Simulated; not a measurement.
# Neighbours in MnPd, shell by shell

MnPd in the cubic space group Pm3̄m, a = 3.050 Å. The picture shows the structure after relaxing cell and atoms with PBEsol.

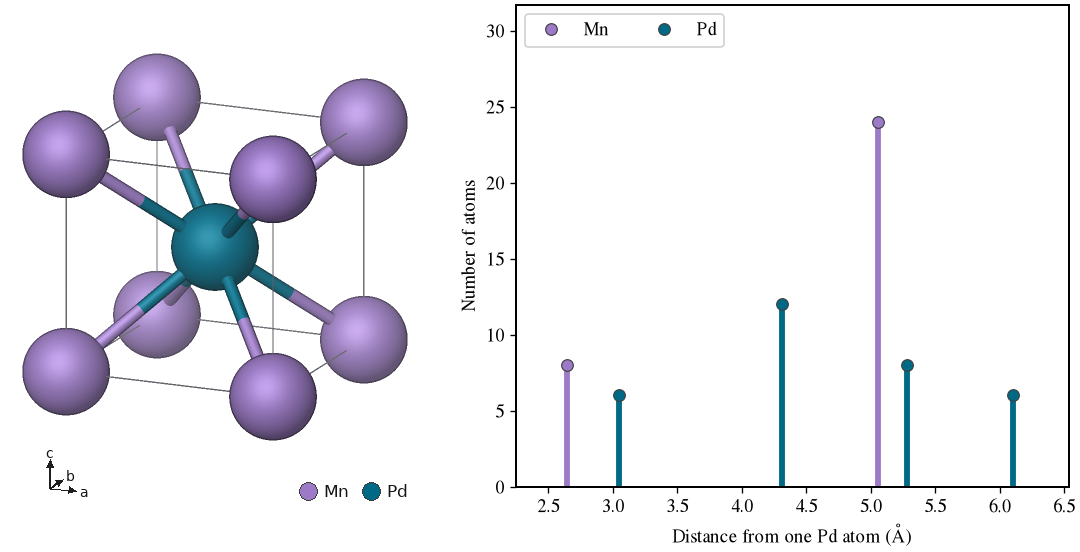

Counting outward from one Pd, the atoms come in shells: 8 Mn at 2.64 Å, 6 Pd at 3.05 Å, 12 Pd at 4.31 Å and 24 Mn at 5.06 Å. These are the distances at which a pair distribution function of the crystal peaks. The nearest other Pd atoms lie 3.05 Å away, 1.15 times as far as the first shell.

| distance (Å) | element | atoms |
| --- | --- | --- |
| 2.642 | Mn | 8 |
| 3.050 | Pd | 6 |
| 4.314 | Pd | 12 |
| 5.058 | Mn | 24 |
| 5.283 | Pd | 8 |
| 6.100 | Pd | 6 |

The structure is taken as given: this run doesn't tell whether it is the form that the compound takes at room conditions.

Measured cost: 45 s on 4 threads of Intel Xeon Platinum 8259CL at 2.50GHz (Skylake/Cascade Lake), shared host (cell relaxation, PBEsol, spin-polarised, MnPd, 4 atoms, k-mesh 14×14×14, cutoff 420 eV).
